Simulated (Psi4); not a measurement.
# CO2 (carbon dioxide) at M06-L/cc-pVTZ

What is the vertical ionisation energy of CO2 (carbon dioxide) at M06-L/cc-pVTZ? 

The calculation is run with Psi4 1.11.

1 further run of the same task is left out (set aside as unsound or not needed).

**What was measured.**

From NIST CCCBDB, for the gas: vertical ionisation energy 13.78 eV.

The results are compared with them further down.

### 1 The molecule

CO2 has 3 atoms, charge 0, and is taken as a singlet. SMILES: `O=C=O`. The coordinates come from a PBE0-D4/def2-TZVP relaxation.

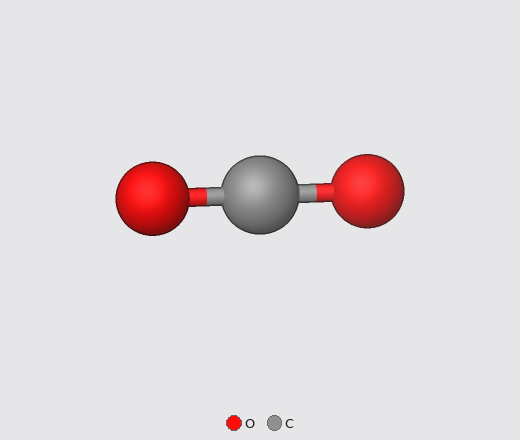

The structure, seen from a chosen angle (oxygen red, carbon grey).

### 2 Energy and forces at M06-L/cc-pVTZ

The input, calc.dat:

```
memory 1600 mb

molecule geom {
  O      0.70226002    -2.06339196     0.16673054
  C      0.00022677     0.00009449     0.00013228
  O     -0.70250569     2.06329747    -0.16684392
  units au
  symmetry c1
}

set basis cc-pVTZ
set puream true
set e_convergence 1e-09
set d_convergence 1e-08
set scf_type pk
set dft_radial_points 99
set dft_spherical_points 590

energy_value, wavefunction = gradient('m06-l', return_wfn=True)
oeprop(wavefunction, 'MULLIKEN_CHARGES', 'QUADRUPOLE', 'DIPOLE')
print_variables()
```

Launch:

```console
psi4 -i calc.dat -o calc.out -n 1
```

calc.out:

```text
[...]
  Running in c1 symmetry.
[...]
  Nuclear repulsion =   58.554711799711953
[...]
  Multiplicity = 1
[...]
  Nalpha       = 11
  Nbeta        = 11
[...]
    Number of basis functions: 90
[...]
   @RKS iter   1:  -188.51105344723280   -2.84513e-01   7.04869e-03 DIIS/ADIIS
[...]
   @RKS iter  10:  -188.63999691713843   -4.74643e-12   4.58342e-09 DIIS
[...]
    Orbital Energies [Eh]
    ---------------------
    Doubly Occupied:
       1A    -19.046744     2A    -19.046724     3A    -10.221907
       4A     -1.129276     5A     -1.090078     6A     -0.527418
       7A     -0.479063     8A     -0.479063     9A     -0.477537
      10A     -0.339856    11A     -0.339856
[...]
  @RKS Final Energy:  -188.63999691713843
   => Energetics <=
    Nuclear Repulsion Energy =             58.5547117997119528
    One-Electron Energy =                -373.4066312243908214
    Two-Electron Energy =                 148.7955691250478480
    DFT Exchange-Correlation Energy =     -22.5836466175074371
    Empirical Dispersion Energy =           0.0000000000000000
    VV10 Nonlocal Energy =                  0.0000000000000000
    Total Energy =                       -188.6399969171384328
[...]
  -Total Gradient:
     Atom            X                  Y                   Z
    ------   -----------------  -----------------  -----------------
       1       -0.002358554587     0.006853815873    -0.000000000000
       2        0.000055003719     0.000034057401     0.000000000000
       3        0.002303576707    -0.006887864831     0.000000000000
[...]
 Multipole Moments:
 ------------------------------------------------------------------------------------
     Multipole            Electronic (a.u.)      Nuclear  (a.u.)        Total (a.u.)
 ------------------------------------------------------------------------------------
 L = 1.  Multiply by 2.5417464519 to convert [e a0] to [Debye]
 Dipole X            :          0.0002012           -0.0000006            0.0002006
 Dipole Y            :          0.0000856           -0.0000002            0.0000854
 Dipole Z            :          0.0000000            0.0000000            0.0000000
 Magnitude           :                                                    0.0002180
 L = 2.  Multiply by 1.3450342976 to convert [e a0^2] to [Debye ang]
 Quadrupole XX       :        -18.9685037            7.8920499          -11.0764538
 Quadrupole XY       :         24.2291788          -23.2619112            0.9672676
[...]
  Mulliken Charges: (a.u.)
   Center  Symbol    Alpha    Beta     Spin     Total
       1     O     4.13387  4.13387  0.00000 -0.26773
       2     C     2.73227  2.73227  0.00000  0.53545
       3     O     4.13386  4.13386  0.00000 -0.26772
   Total alpha = 11.00000, Total beta = 11.00000, Total charge =  0.00000
  Variable Map:
  ----------------------------------------------------------------------------
  "CURRENT ENERGY"              =>    -188.639996917138
  "CURRENT REFERENCE ENERGY"    =>    -188.639996917138
  "DD SOLVATION ENERGY"         =>       0.000000000000
[...]
```

Run time: 47 s. Hardware: 1 thread of AMD EPYC, shared host; peak memory 0.83 GiB.

### 3 The doublet cation, same level

The input, job.py:

```python
import psi4

psi4.set_memory('1600 MB')
psi4.set_num_threads(1)
psi4.core.set_output_file('co2.out', False)

mol = psi4.geometry("""
1 2
O      0.371620    -1.091900     0.088230
C      0.000120     0.000050     0.000070
O     -0.371750     1.091850    -0.088290
symmetry c1
no_reorient
no_com
""")

options = {'basis': 'cc-pVTZ', 'reference': 'uks', 'puream': True, 'e_convergence': 1e-09, 'd_convergence': 1e-08, 'scf_type': 'pk', 'dft_radial_points': 99, 'dft_spherical_points': 590, 'maxiter': 100}
psi4.set_options(options)

result, w = psi4.gradient("m06-l", return_wfn=True)
psi4.oeprop(w, "LOWDIN_CHARGES", "MULLIKEN_CHARGES", "MAYER_INDICES", title="M06-L")
print('gradient / Eh bohr^-1')
print(result.np.round(6))
print(f'energy = {w.energy():.10f} Eh')
```

Launch:

```console
python job.py
```

co2.out:

```text
[...]
  Running in c1 symmetry.
[...]
  Nuclear repulsion =   58.554711849314685
[...]
  Multiplicity = 2
[...]
  Nalpha       = 11
  Nbeta        = 10
[...]
    Number of basis functions: 90
[...]
   @UKS iter   1:  -188.11198645103491    1.14554e-01   3.25333e-03 ADIIS/DIIS
[...]
   @UKS iter  11:  -188.14172469284404   -5.68434e-12   3.54437e-09 DIIS
[...]
   @S^2 Observed:                7.695142025E-01
[...]
  @UKS Final Energy:  -188.14172469284404
   => Energetics <=
    Nuclear Repulsion Energy =             58.5547118493146854
    One-Electron Energy =                -364.9965500552040112
    Two-Electron Energy =                 140.4882335530949717
    DFT Exchange-Correlation Energy =     -22.1881200400496681
    Empirical Dispersion Energy =           0.0000000000000000
    VV10 Nonlocal Energy =                  0.0000000000000000
    Total Energy =                       -188.1417246928440363
[...]
 Multipole Moments:
 ------------------------------------------------------------------------------------
     Multipole            Electronic (a.u.)      Nuclear  (a.u.)        Total (a.u.)
 ------------------------------------------------------------------------------------
 L = 1.  Multiply by 2.5417464519 to convert [e a0] to [Debye]
 Dipole X            :          0.0008028           -0.0006047            0.0001981
 Dipole Y            :          0.0002610           -0.0001890            0.0000721
 Dipole Z            :          0.0002292           -0.0001134            0.0001158
 Magnitude           :                                                    0.0002405
[...]
  -Total Gradient:
     Atom            X                  Y                   Z
    ------   -----------------  -----------------  -----------------
       1       -0.009912722355     0.029087298307    -0.002356827993
       2        0.000016981018     0.000014930738     0.000009908468
       3        0.009895588801    -0.029102292975     0.002346836883
[...]
  Mulliken Charges: (a.u.)
   Center  Symbol    Alpha    Beta     Spin     Total
       1     O     4.19923  3.62635  0.57288  0.17442
       2     C     2.60155  2.74728 -0.14573  0.65117
       3     O     4.19922  3.62636  0.57285  0.17442
   Total alpha = 11.00000, Total beta = 10.00000, Total charge =  1.00000
  Lowdin Charges: (a.u.)
   Center  Symbol    Alpha    Beta     Spin     Total
       1     O     3.93373  3.43786  0.49587  0.62841
       2     C     3.13256  3.12427  0.00829 -0.25682
       3     O     3.93372  3.43787  0.49584  0.62841
[...]
```

On the terminal:

```text
gradient / Eh bohr^-1
[[-9.9130e-03  2.9087e-02 -2.3570e-03]
 [ 1.7000e-05  1.5000e-05  1.0000e-05]
 [ 9.8960e-03 -2.9102e-02  2.3470e-03]]
energy = -188.1417246928 Eh
```

Wall time 73 s (1 thread of AMD EPYC, shared host); peak memory 0.83 GiB.

### 4 Results

At M06-L/cc-pVTZ:

| quantity | value |
| --- | --- |
| singlet CO2: total energy | -188.64000 Eh |
| singlet CO2: dipole moment | 0.00 D |
| singlet CO2: HOMO energy | -9.25 eV |
| singlet CO2: LUMO energy | 0.47 eV |
| singlet CO2: HOMO–LUMO gap | 9.72 eV |
| singlet CO2: largest force on an atom | 0.373 eV/Å |
| doublet cation: total energy | -188.14172 Eh |
| doublet cation: HOMO energy (highest over α and β) | -18.91 eV |
| doublet cation: LUMO energy (lowest over α and β) | -17.87 eV |
| doublet cation: ⟨S²⟩ | 0.770 |
| doublet cation: largest force on an atom | 1.585 eV/Å |
| vertical ionisation energy (to the doublet cation) | 13.559 eV |

What this shows: The vertical ionisation energy comes to 13.56 eV (1308 kJ/mol). The largest force (singlet CO2) is 0.37 eV/Å: the shape isn't a stationary point for this species at this level. The negative HOMO energy of the first species, 9.25 eV, lies 4.31 eV below that difference. The measured vertical value is 13.78 eV (NIST CCCBDB): this level is 0.22 eV (1.6 %) too low. Mulliken charges (singlet CO2) run from -0.27 on O1 to +0.54 on C2; they depend strongly on the basis. Mulliken charges (doublet cation) run from +0.17 on O1 to +0.65 on C2.
